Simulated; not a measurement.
# Band extrema and thermoelectric coefficients of SnO2 (Cassiterite)

Aim: where do the bands of SnO2 (Cassiterite) have their extrema, how heavy are electrons and holes, and what Seebeck coefficient follows?

Main program and level: unnamed code; DFT PBEsol, scalar-relativistic, plane waves, PAW; PAW set soft_1.

The experiments to compare with:

“Study on the Photocatalytic Properties of Flower-Shaped SnO2” (2022, pmc:9565917) quotes from earlier work for SnO2, rutile (bulk crystal): band gap (experimental gap quoted from earlier work) 3.6 eV [literature value quoted in passing in the paper's theory part; sample, method and …].

**1. The starting structure**

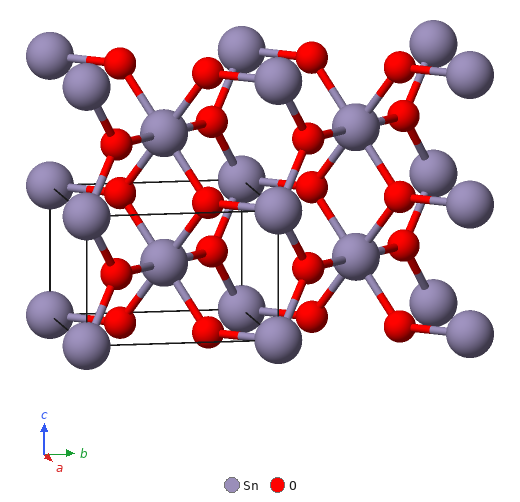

The cell as given, slightly off an axis (tin purple, oxygen red). 1×2×2 cells are drawn. Some periodic images of atoms are drawn too.

**2. A first look on a coarse mesh**

A cheap first run: it tells metal from semiconductor and sets the mesh and the occupations of what follows.

The input, input.yaml:

```yaml
crystal:
  lattice:
    - [4.738, 0.0, 0.0]
    - [0.0, 4.738, 0.0]
    - [0.0, 0.0, 3.1865]
  atoms:
    - { symbol: Sn, position: [0.0, 0.0, 0.0] }
    - { symbol: Sn, position: [0.5, 0.5, 0.5] }
    - { symbol: O, position: [0.3071, 0.3071, 0.0] }
    - { symbol: O, position: [0.1929, 0.8071, 0.5] }
    - { symbol: O, position: [0.6929, 0.6929, 0.0] }
    - { symbol: O, position: [0.8071, 0.1929, 0.5] }
kpoints:
  mp_grid: { grid: [4, 4, 6] }
hamiltonian:
  xc: pbesol
  pseudopotentials: { kind: paw, paw: { folder: soft_1 }, xc_functional: pbe }
scf:
  occupations: { method: gaussian, width: 0.1 }
output:
  forces: true
  stress: true
  eigenvalues: true
basis:
  ecutwfc: 600.0
```

Run with:

```console
> dft run input.yaml --threads 4 --pin off --max-ram 16384MiB --backend cpu --events-out ev --progress --plain --runs-dir out
```

Numbers of over 12 decimals in the logs are rounded to 6 here.

Output:

```text
Engine: dft, aarch64-unknown-linux-gnu
Pseudopotentials: kind: paw
Pseudopotential: Sn, paw, valence charge 14, recommended cutoff 420 eV (normal), soft_1/Sn.paw
Pseudopotential: O, paw, valence charge 6, recommended cutoff 420 eV (normal), soft_1/O.paw
Functional definition: PBEsol
  exchange = pbesol_x
  correlation = pbesol_c
Crystal: 6 atoms, lattice volume = 71.533 Å³
Basis set: ecut = 600 eV, 2409 PW (Γ), exchange–correlation on 80×80×54 points (8 copies of the dense FFT grid, shifted against one another)
Bands: 32, of which v1, the nominal top of the filled ones, is band 26 counted from 1 (25 counted from 0)
Symmetry: 16 space group operations
Space group: P42/mnm (ITA 136), of the structure as read, at distance tolerance 4.2e-5 Å
k-points: 24 of 96
Non-local potential: Sn, projectors of the file, l = 0: 2, l = 1: 2, l = 2: 2, l = 3: 1
Non-local potential: O, projectors of the file, l = 0: 2, l = 1: 2, l = 2: 1
PAW form: soft (Blöchl's): semilocal exchange-correlation on the pseudo side does not see the compensation charge
PAW frozen core: Sn, regenerated for the run's functional, and the local potential with it (the file was generated under x = pbe(κ = 0.804, μ = 0.219515), c = pbe(β = 0.066725))
PAW frozen core: O, regenerated for the run's functional, and the local potential with it (the file was generated under x = pbe(κ = 0.804, μ = 0.219515), c = pbe(β = 0.066725))
PAW one-centre angular grid: Sn, 590 points (default); XC on 64 Gauss nodes
PAW one-centre angular grid: O, 110 points (default); XC on 64 Gauss nodes
Initial density: superposition of atomic densities (chi_scale 0.1, normalization cell, long waves kept (reshape's long-wave potential 0.00 eV rms))
Initial wavefunctions: pseudopotential atomic-orbital guess
Functional: x = pbesol(κ = 0.804, μ = 0.123457), c = pbesol(β = 0.046)
SCF iter   1: F=—  HF=-14143.836901 eV  |F-HF|=—  |Δ(HF+E_count)|=         —  Δρ=7.13e-2  dr2=2.73e0  ethr=3.10e-3  ⟨swp⟩=6.0  Hψ=3621  notcnv=0  defer=1
preconditioner: auto → Resta (q_TF=auto, 2.587 Å⁻¹)  ε∞=3.5  [insulator: Δε(μ)=1.566 eV  Ē_g=20.046 eV  σ=0.100 eV  W_gap=1.00  n_scr=18 (ndim 8)  ℏωp=31.7 eV  f_vac=0.000  D(μ)=0.00/eV (n_scr^D=0)  ε∞_Penn≈3.5]
SCF iter   2: F=—  HF=-14143.351535 eV  |F-HF|=—  |Δ(HF+E_count)|=   4.85e-1  Δρ=3.63e-2  dr2=7.00e-1  ethr=3.10e-3  ⟨swp⟩=3.0  Hψ=1685  notcnv=0  defer=42
SCF iter   3: F=—  HF=-14143.223920 eV  |F-HF|=—  |Δ(HF+E_count)|=   1.28e-1  Δρ=5.33e-3  dr2=1.69e-2  ethr=1.35e-3  ⟨swp⟩=2.7  Hψ=1315  notcnv=0  defer=42
SCF iter   4: F=—  HF=-14143.226973 eV  |F-HF|=—  |Δ(HF+E_count)|=   3.05e-3  Δρ=9.72e-4  dr2=4.67e-4  ethr=3.25e-5  ⟨swp⟩=2.6  Hψ=1378  notcnv=0  defer=18
automatic band count: iteration 4 solves 31 bands in place of 32: the levels show a gap, and the empty bands left out lie too high to hold charge; the band table lists the bands solved (type scf.n_extra_bands for more)
SCF iter   5: F=—  HF=-14143.227497 eV  |F-HF|=—  |Δ(HF+E_count)|=   5.24e-4  Δρ=1.43e-4  dr2=2.12e-5  ethr=8.98e-7  ⟨swp⟩=2.2  Hψ=1126  notcnv=0  defer=18
SCF iter   6: F=—  HF=-14143.227504 eV  |F-HF|=—  |Δ(HF+E_count)|=   7.37e-6  Δρ=5.30e-5  dr2=1.70e-6  ethr=4.08e-8  ⟨swp⟩=2.0  Hψ=1328  notcnv=0  defer=18
SCF iter   7: F=-14143.227504 eV  HF=-14143.227504 eV  |F-HF|=3.91e-9  |Δ(HF+E_count)|=   1.29e-8  Δρ=1.11e-5  dr2=9.54e-8  ethr=1.92e-10  ⟨swp⟩=9.0  Hψ=4085  notcnv=0
SCF 1 converged in 7 iterations: F = -14143.227504 eV  dr2 = 9.54e-8
  greatest PAW one-centre occupation: 0.997 electrons in one spin orbital (limit 2), on the Sn atom at site 1 (counted from 0), in its partial waves of l = 2
SCF converged after 7 iterations
Free energy (F): -14143.227504 eV
Harris-Foulkes:  -14143.227504 eV  (|F-HF|=3.91e-9)
Internal energy: -14143.227504 eV  (E = F + TS)
E sigma→0 (E₀):  -14143.227504 eV
Fermi energy:    10.024030 eV
--- Per-component energies (eV) ---
  E_band       = -118.245480
  E_kinetic    = 1017.729760
  E_local      = -3163.506874  (includes V_loc(G=0)·N_el)
  E_nonlocal   = 506.949762
  E_hartree    = 1438.664333
  E_xc         = -530.809639
  E_vxc        = -522.784569  (∫ρ·V_xc dr)
  E_paw        = -9230.114780  (= ΣΔE_a)
  E_vpaw       = -833.959979  (= ΣTr[D̂ρ^β])
  E_aug_tail   = 0.000882  (compensation charges beyond the density's cutoff)
  E_ewald      = -4182.851779
  E_core_change = 0.710831  (= ΣΔE_core)
  E_smearing   = -0.000000  (= −TS)
  E_closure    = 0.000000  (closes the sum)
  Σ components = -14143.227504   (vs F -14143.227504, Δ=0.00e0)
--- Forces (eV/Å), atoms counted from 1 ---
  atom   1  Sn     0.00000000    -0.00000000     0.00000000
  atom   2  Sn    -0.00000000     0.00000000    -0.00000000
  atom   3  O     -0.14397832    -0.14397832     0.00000000
  atom   4  O      0.14397832    -0.14397832    -0.00000000
  atom   5  O      0.14397832     0.14397832    -0.00000000
  atom   6  O     -0.14397832     0.14397832     0.00000000
  max |Σ_I F_I| component: 1.67e-16 eV/Å
--- Stress (GPa, compression-positive) ---
        3.940574       0.000000       0.000000
        0.000000       3.940574       0.000000
        0.000000       0.000000       5.787510
  P = ⅓ Tr σ = 4.5562 GPa (45.562 kbar)
--- Band table (eV; the first three rows and the last of 24) ---
  k-point 0: bands = [... 22 lower, 8.1958, 8.6470, 8.6470, 9.4333, 10.6147, 15.4767, 15.6286, 15.6286, ... 1 higher]
  k-point 1: bands = [... 22 lower, 7.2576, 8.6694, 8.6694, 9.1992, 12.1248, 15.9947, 16.7241, 16.7241, ... 1 higher]
  k-point 2: bands = [... 22 lower, 6.9822, 8.4317, 8.4317, 8.5696, 14.1884, 16.3139, 18.1144, 18.7152, ... 1 higher]
  k-point 23: bands = [... 22 lower, 8.4481, 8.4481, 8.5915, 8.5915, 14.2605, 14.2605, 18.1416, 18.1416, ... 1 higher]
```

Elapsed: 1.5 s, on 4 threads of Arm Neoverse V1, shared host; peak memory 0.43 GiB.

A gap read on the k-mesh alone can miss the band edges.

This step gave:

* free energy: -14143.2275 eV
* pressure: 4.556 GPa
* energy per atom: -2357.2046 eV
* volume per atom: 11.92 Å³/atom
* VBM k: 0, 0, 0
* CBM k: 0, 0, 0
* gap on the ground-state mesh: 1.181 eV
* direct gap on the ground-state mesh: 1.181 eV

Force by atom:

| atom | x (eV/Å) | y (eV/Å) | z (eV/Å) | size |
| --- | --- | --- | --- | --- |
| Sn1 | 0.000 | 0.000 | 0.000 | 0.000 |
| Sn2 | 0.000 | 0.000 | 0.000 | 0.000 |
| O3 | -0.144 | -0.144 | 0.000 | 0.204 |
| O4 | 0.144 | -0.144 | 0.000 | 0.204 |
| O5 | 0.144 | 0.144 | 0.000 | 0.204 |
| O6 | -0.144 | 0.144 | 0.000 | 0.204 |

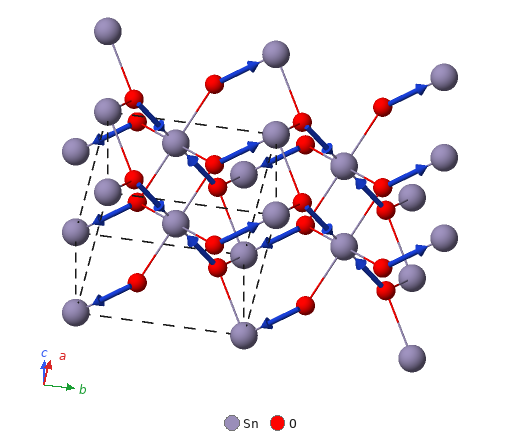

Force as arrows, the longest 0.204 eV/Å. 1×2×2 cells are drawn. Some periodic images of atoms are drawn too.

The cell starts compressed (4.6 GPa), and the mesh shows a gap of 1.18 eV.

**3. Relaxing the structure**

Band edges move by tens of meV for each per cent of volume, so cell and ions are relaxed before anything is read from the bands.

input.yaml, the sections that differ from step 2:

```yaml
kpoints:
  mp_grid: { grid: [6, 6, 8] }
scf:
  occupations: { method: gaussian, width: 0.02 }
output:
  forces: true
  stress: true
  eigenvalues: true
  write_density: true
  write_potential: true
  elf: true
  volumetric_format: npy
relax:
  adjacent_minimum: "off"
  f_tol: 0.005
  max_steps: 80
  cell: { stress_tol: 0.05 }
# crystal, hamiltonian, basis: as in step 2
```

Output:

```text
[...]
Crystal: 6 atoms, lattice volume = 71.533 Å³
Basis set: ecut = 600 eV, 2409 PW (Γ), exchange–correlation on 80×80×54 points (8 copies of the dense FFT grid, shifted against one another)
Bands: 32, of which v1, the nominal top of the filled ones, is band 26 counted from 1 (25 counted from 0)
Symmetry: 16 space group operations
[...]
k-points: 50 of 288
[...]
SCF iter   1: F=—  HF=-14143.837544 eV  |F-HF|=—  |Δ(HF+E_count)|=         —  Δρ=7.14e-2  dr2=2.74e0  ethr=3.10e-3  ⟨swp⟩=6.2  Hψ=7342  notcnv=0
[...]
SCF iter   7: F=-14143.228711 eV  HF=-14143.228711 eV  |F-HF|=1.46e-8  |Δ(HF+E_count)|=   3.58e-8  Δρ=1.19e-5  dr2=9.90e-8  ethr=1.92e-10  ⟨swp⟩=16.1  Hψ=13736  notcnv=0
SCF 1 converged in 7 iterations: F = -14143.228711 eV  dr2 = 9.90e-8
[...]
relax step   1: F+E_penalty+E_count = -14143.22871145 eV  Δ(F+E_penalty+E_count) = +0.000e0 eV  max|allowed force component| = 1.442e-1 eV/Å  Δτ_max = 0.0000 Å  P = +4.576 GPa  Ω = 71.533 Å³  (7 SCF iters, dr2 threshold 1.00e-7 eV, accepted)
Crystal: 6 atoms, lattice volume = 72.977 Å³
Basis set: ecut = 600 eV, 2457 PW (Γ), exchange–correlation on 80×80×54 points (8 copies of the dense FFT grid, shifted against one another)
[...]
iter 1 solved again at ethr=1.72e-5 eV; its pass at ethr=3.10e-3 eV (dr2=8.95e-3 eV) is discarded
[...]
SCF iter   6: F=-14143.251409 eV  HF=-14143.251409 eV  |F-HF|=2.04e-8  |Δ(HF+E_count)|=   6.73e-7  Δρ=4.79e-6  dr2=1.84e-8  ethr=1.15e-9  ⟨swp⟩=10.9  Hψ=11833  notcnv=0
SCF 2 converged in 6 iterations: F = -14143.251409 eV  dr2 = 1.84e-8
[...]
relax step   2: F+E_penalty+E_count = -14143.25140890 eV  Δ(F+E_penalty+E_count) = -2.270e-2 eV  max|allowed force component| = 8.334e-3 eV/Å  Δτ_max = 0.0055 Å  P = +0.279 GPa  Ω = 72.977 Å³  energy of the carried Pulay correction = -1.566e-4 eV  (6 SCF iters, dr2 threshold 6.00e-7 eV, accepted)
Crystal: 6 atoms, lattice volume = 73.068 Å³
Basis set: ecut = 600 eV, 2441 PW (Γ), exchange–correlation on 80×80×54 points (8 copies of the dense FFT grid, shifted against one another)
[...]
SCF iter   4: F=-14143.251785 eV  HF=-14143.251785 eV  |F-HF|=3.18e-8  |Δ(HF+E_count)|=   2.62e-7  Δρ=1.46e-5  dr2=8.91e-8  ethr=1.15e-9  ⟨swp⟩=8.0  Hψ=11748  notcnv=0
SCF 3 converged in 4 iterations: F = -14143.251785 eV  dr2 = 8.91e-8
relax step   3: F+E_penalty+E_count = -14143.25178503 eV  Δ(F+E_penalty+E_count) = -3.761e-4 eV  max|allowed force component| = 2.541e-2 eV/Å  Δτ_max = 0.0018 Å  P = -0.069 GPa  Ω = 73.068 Å³  energy of the carried Pulay correction = -1.663e-4 eV  (4 SCF iters, dr2 threshold 6.00e-7 eV, accepted)
[...]
relax step   4: F+E_penalty+E_count = -14143.25190209 eV  Δ(F+E_penalty+E_count) = -1.171e-4 eV  max|allowed force component| = 8.511e-3 eV/Å  Δτ_max = 0.0012 Å  P = -0.034 GPa  Ω = 73.050 Å³  energy of the carried Pulay correction = -1.644e-4 eV  (4 SCF iters, dr2 threshold 4.04e-8 eV, accepted)
[...]
relax step   5: F+E_penalty+E_count = -14143.25192636 eV  Δ(F+E_penalty+E_count) = -2.427e-5 eV  max|allowed force component| = 7.147e-6 eV/Å  Δτ_max = 0.0005 Å  P = -0.001 GPa  Ω = 73.026 Å³  energy of the carried Pulay correction = -1.618e-4 eV  (4 SCF iters, dr2 threshold 1.04e-8 eV, accepted)
[...]
SCF iter   4: F=-14143.252090 eV  HF=-14143.252090 eV  |F-HF|=3.29e-10  |Δ(HF+E_count)|=   1.14e-8  Δρ=3.82e-7  dr2=3.66e-11  ethr=1.00e-12  ⟨swp⟩=6.0  Hψ=9466  notcnv=0
SCF 6 converged in 4 iterations: F = -14143.252090 eV  dr2 = 3.66e-11
relax step   6: F+E_penalty+E_count = -14143.25209006 eV  Δ(F+E_penalty+E_count) = -1.637e-4 eV  max|allowed force component| = 1.064e-5 eV/Å  Δτ_max = 0.0000 Å  P = -0.000 GPa  Ω = 73.026 Å³  stress off target by 1.70e-3 GPa  SCF on the basis re-selected at this cell (its energy is not comparable with the rows above)  (4 SCF iters)
basis re-selected at this cell: Δ(F+E_penalty+E_count) = -1.637e-4 eV, ΔP = +0.000 GPa vs the last step (what re-selecting the basis moved, of the pressure what is left beyond the Pulay correction that the steps carried, after the strain that the cell walked since its last selection, with what the two solves' SCF thresholds leave and, on support functions, any second-order correction that the steps lacked; it is no m [...]
SCF converged after 4 iterations
Free energy (F): -14143.252090 eV
[...]
Internal energy: -14143.252090 eV  (E = F + TS)
E sigma→0 (E₀):  -14143.252090 eV
Fermi energy:    9.590253 eV
[...]
--- Forces (eV/Å), atoms counted from 1 ---
  atom   1  Sn     0.00000000    -0.00000000     0.00000000
  atom   2  Sn    -0.00000000     0.00000000     0.00000000
  atom   3  O      0.00001064     0.00001064     0.00000000
  atom   4  O     -0.00001064     0.00001064    -0.00000000
  atom   5  O     -0.00001064    -0.00001064    -0.00000000
  atom   6  O      0.00001064    -0.00001064     0.00000000
  max |Σ_I F_I| component: 1.73e-18 eV/Å
--- Stress (GPa, compression-positive) ---
       -0.001280       0.000000       0.000000
        0.000000      -0.001280       0.000000
        0.000000       0.000000       0.001703
  P = ⅓ Tr σ = -0.0003 GPa (-0.003 kbar)
--- Band table (eV; the first three rows and the last of 50) ---
  k-point 0: bands = [... 22 lower, 7.8683, 8.3568, 8.3568, 9.1278, 10.0527, 14.9952, 15.1884, 15.1884, ... 2 higher]
  k-point 1: bands = [... 22 lower, 7.2996, 8.3866, 8.3866, 8.9992, 11.0471, 15.3033, 15.8347, 15.8347, ... 2 higher]
  k-point 2: bands = [... 22 lower, 6.5765, 8.2860, 8.2860, 8.6347, 12.6537, 15.7506, 17.2531, 17.2531, ... 2 higher]
  k-point 49: bands = [... 22 lower, 8.1730, 8.1730, 8.3108, 8.3108, 13.6953, 13.6953, 17.7565, 17.7565, ... 2 higher]
--- Relaxed structure (5 steps of the walk, 5 accepted, 1 SCFs on fresh bases) ---
  F+E_penalty+E_count = -14143.25209006 eV   max|allowed force component| = 1.064e-5 eV/Å   (the final SCF, on the basis selected at the relaxed cell)
  cell:  # Å, volume = 73.0261 Å³
    - [4.768702, 0, 0]
    - [0, 4.768702, 0]
    - [0, 0, 3.211276]
  atoms:
    - { symbol: Sn, position: [0, 0, 0] }
    - { symbol: Sn, position: [0.5, 0.5, 0.5] }
    - { symbol: O, position: [0.306298, 0.306298, 0] }
    - { symbol: O, position: [0.193702, 0.806298, 0.5] }
    - { symbol: O, position: [0.693702, 0.693702, 0] }
    - { symbol: O, position: [0.806298, 0.193702, 0.5] }
```

Elapsed: 17 s, on 4 threads; peak memory 0.51 GiB; 65 s of CPU time.

The steps of the relaxation:

| step | energy less that of the first step (eV) | largest force component (eV/Å) | pressure (GPa) | volume (Å³) |
| --- | --- | --- | --- | --- |
| 1 | 0.0000 | 0.1442 | 4.58 | 71.53 |
| 2 | -0.0227 | 0.0083 | 0.28 | 72.98 |
| 3 | -0.0231 | 0.0254 | -0.07 | 73.07 |
| 4 | -0.0232 | 0.0085 | -0.03 | 73.05 |
| 5 | -0.0232 | 0.0000 | 0.00 | 73.03 |
| 6* | -0.0234 | 0.0000 | 0.00 | 73.03 |

Relaxation steps marked * repeat the geometry before them on a plane-wave basis chosen anew for their cell, so energy and pressure can jump there.

The run keeps the 16 symmetry operations that it works with, so distortions that break them were not tested.

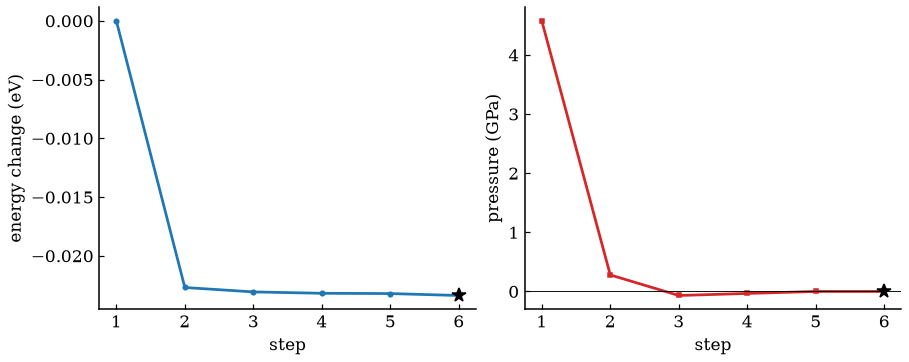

Energy and pressure along the relaxation. Stars mark steps on a basis chosen anew.

| conventional cell, symmetrised | before | after | change |
| --- | --- | --- | --- |
| a (Å) | 4.738 | 4.769 | +0.6 % |
| b (Å) | 4.738 | 4.769 | +0.6 % |
| c (Å) | 3.187 | 3.211 | +0.8 % |
| volume (Å³/atom) | 11.92 | 12.17 | +2.1 % |

The relaxed structure:

```xyz
6
Lattice="4.7687 0.0000 0.0000 0.0000 4.7687 0.0000 0.0000 0.0000 3.2113" Properties=species:S:1:pos:R:3 pbc="T T T"
Sn    0.0000    0.0000    0.0000
Sn    2.3844    2.3844    1.6056
O     1.4606    1.4606    0.0000
O     0.9237    3.8450    1.6056
O     3.3081    3.3081    0.0000
O     3.8450    0.9237    1.6056
```

Numbers from this step:

```
free energy                         : -14143.2521 eV
pressure                            : -2.86e-4 GPa
energy per atom                     : -2357.2087 eV
volume per atom                     : 12.17 Å³/atom
gap on the ground-state mesh        : 0.9249 eV
direct gap on the ground-state mesh : 0.9249 eV
```

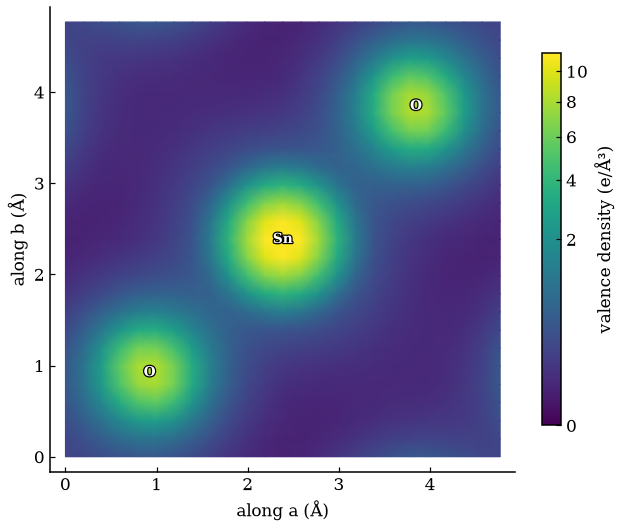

Valence density in the ab plane at fractional z = 0.000, with atoms of Sn and O within 0.2 Å of it. It is the smooth field of the valence electrons, not physical close to the nuclei. The map starts off the cell's origin, so that atoms lie inside it. The colour scale is stretched toward low values.

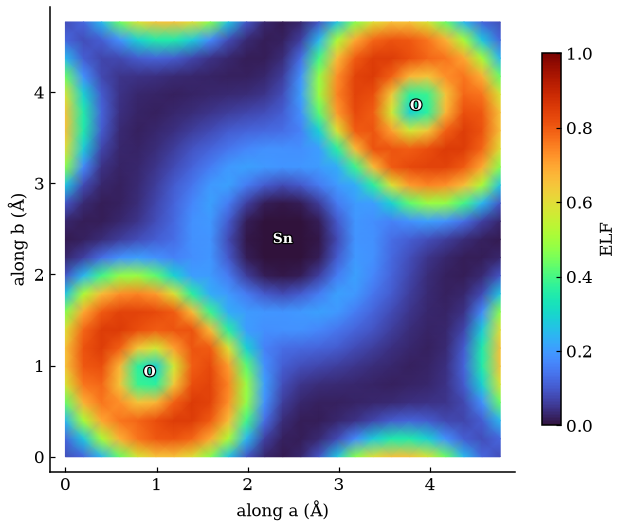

ELF in the ab plane at fractional z = 0.000, with atoms of Sn and O within 0.2 Å of it. It is the smooth field of the valence electrons, not physical close to the nuclei. The map starts off the cell's origin, so that atoms lie inside it.

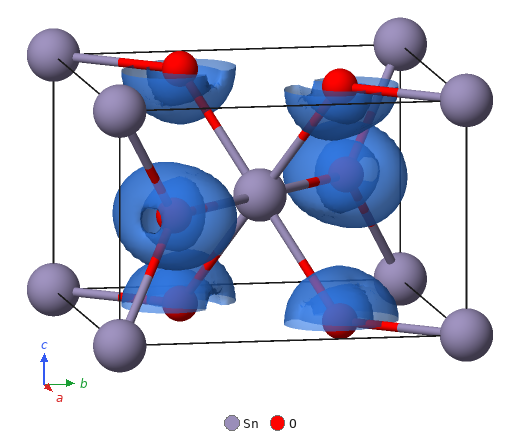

Surface of ELF = 0.77.

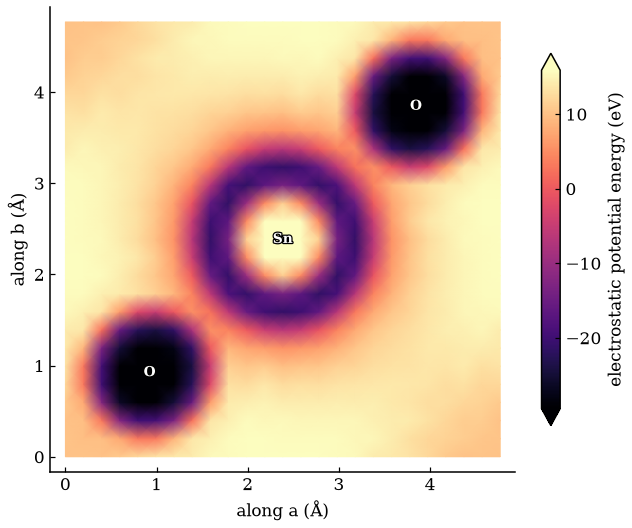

Electrostatic potential energy in the ab plane at fractional z = 0.000, with atoms of Sn and O within 0.2 Å of it. With pseudopotentials it is smooth inside the atoms' cores, unlike the true potential. The map starts off the cell's origin, so that atoms lie inside it.

The cell grew by 2.1 % in volume. First to last step the energy falls by 0.023 eV, across changes of basis; the largest move, 0.005 Å, is that of O4 and 3 other atoms alike.

[end of part 1 of 3]

[Launcher and loader lines and one remark on files are left out of these logs.]

[Logs are printed without paths, hosts, clocks, repeated set-up lines and the standing remarks that a program may print on its own settings, such as how far it seeks lower states.]

[Hosts, paths, dates, database ids (printed as entryN), source tags and the programs' standing remarks are cut or masked in the printed files.]
